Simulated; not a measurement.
# Band structure of Bi₂Te₂Se

A single layer of Bi₂Te₂Se with a hexagonal cell, 7.3 Å from its lowest to its highest nuclei; a = 4.271 Å in the plane. These bands were calculated with the PBE functional (a plane-wave cutoff of 420 eV and 6 × 6 × 1 k-points). Dots are the computed points. Zero is the top of the valence band.

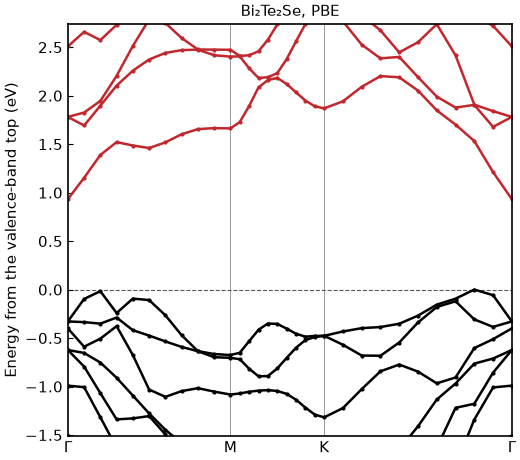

Along this path the valence-band top lies between Γ and K (about 20 % of the way from Γ) and the conduction-band bottom at Γ. That makes an indirect gap of 0.93 eV. Vertical transitions start at 1.25 eV, between Γ and M (about 10 % of the way from Γ). Gaps from PBE tend to fall short of measured ones, often by a third or more. Spin–orbit coupling is left out.

| point | highest filled (eV) | lowest empty (eV) | difference (eV) |
| --- | --- | --- | --- |
| Γ | −0.33 | 0.93 | 1.26 |
| M | −0.67 | 1.66 | 2.34 |
| K | −0.48 | 1.87 | 2.35 |

Measured cost: 5.7 s on 4 threads of Intel Xeon 6975P-C (Granite Rapids), shared host (SCF and bands, PBE, Bi2Te2Se, 5 atoms, k-mesh 6×6×1, cutoff 420 eV).
